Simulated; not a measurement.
# How the lattice of KI takes up heat

KI, cubic, space group Fm3̄m (No. 225); a = 7.066 Å. The phonons behind the curve were computed with PBE by linear response on a 4 × 4 × 4 mesh of wavevectors (a plane-wave cutoff of 420 eV and 8 × 8 × 8 k-points).

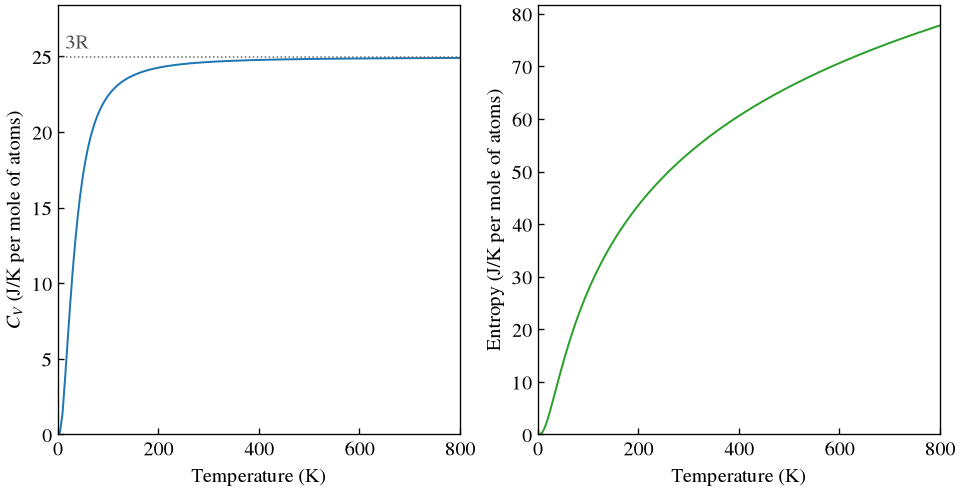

At 300 K the heat capacity is 24.6 J/K per mole of atoms, 99 % of the classical 3R = 24.9. Half of 3R is reached at 34 K and 90 % at 102 K. The highest phonon frequency is 135 cm⁻¹, which corresponds to 195 K: far below that temperature the stiffest modes are hardly excited. The vibrational entropy at 300 K is 53.4 J/K per mole of atoms. The calculation is harmonic and at constant volume, so a measured heat capacity at constant pressure lies somewhat higher at high temperature.

Measured cost: 9.2 min on 4 threads of Intel Xeon at 2.50GHz (Skylake/Cascade Lake), shared host (DFPT phonons, PBE, KI, 2 atoms, k-mesh 8×8×8, cutoff 420 eV, q-mesh 4×4×4).
